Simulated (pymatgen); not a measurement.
# X-ray and neutron powder patterns of Ba₃Cr₂MoO₉

Ba₃Cr₂MoO₉ in the hexagonal space group P6₃/mmc; a = 5.797 Å and c = 14.243 Å (computed by DFT). The two patterns below are simulations from the same structure, for Mo Kα radiation (0.7107 Å) and neutrons of 1.494 Å (without magnetic scattering). The axis Q = 4π sin θ/λ doesn’t depend on the wavelength, so lines of the same planes stand at the same place.

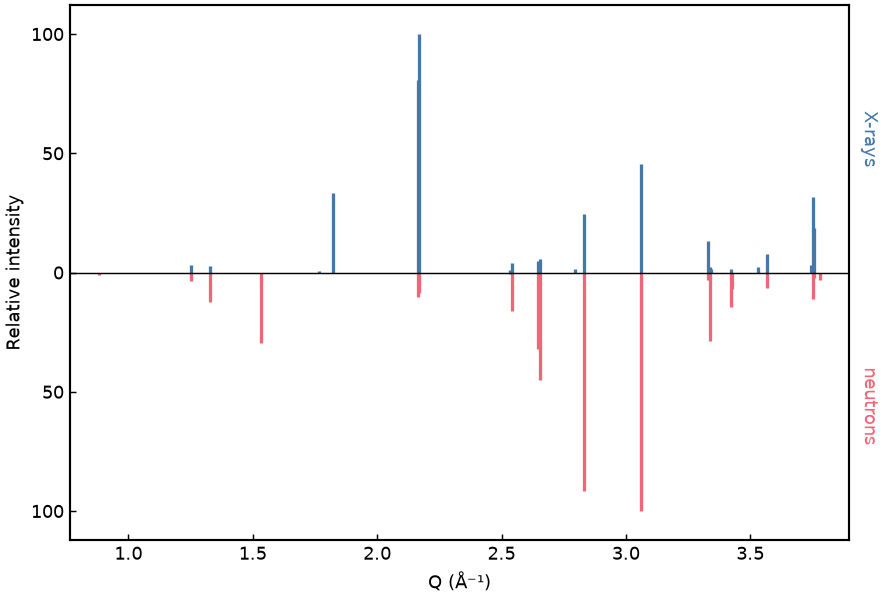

In the range that both cover, (110) (d = 2.899 Å) is the strongest line with X-rays and (204) (d = 2.052 Å) with neutrons. (203) goes from 24 % with X-rays to 92 % with neutrons. (110) goes from 100 % with X-rays to 8 % with neutrons. X-rays scatter from electrons, so Ba with 56 of them outweighs O with 8, and the atoms' scattering falls off towards high Q. Neutrons scatter from nuclei, without such a fall-off, and with scattering lengths that have nothing to do with the number of electrons: 5.1 fm for Ba, 6.7 fm for Mo, 3.6 fm for Cr and 5.8 fm for O. The X-ray pattern was computed with B factors of 1.3 to 1.7 Å², the neutron pattern with the atoms at rest. Both patterns are scaled to their strongest line in the range shown, and some weak lines are left out. The run says nothing on whether this crystal structure is the stable one.

What the underlying runs cost (pymatgen, Ba3Cr2MoO9), all on 1 thread of Arm Neoverse V2, shared host:

| run | wall time |
| --- | --- |
| X-ray powder pattern | 1.2 s |
| neutron powder pattern | 1.2 s |
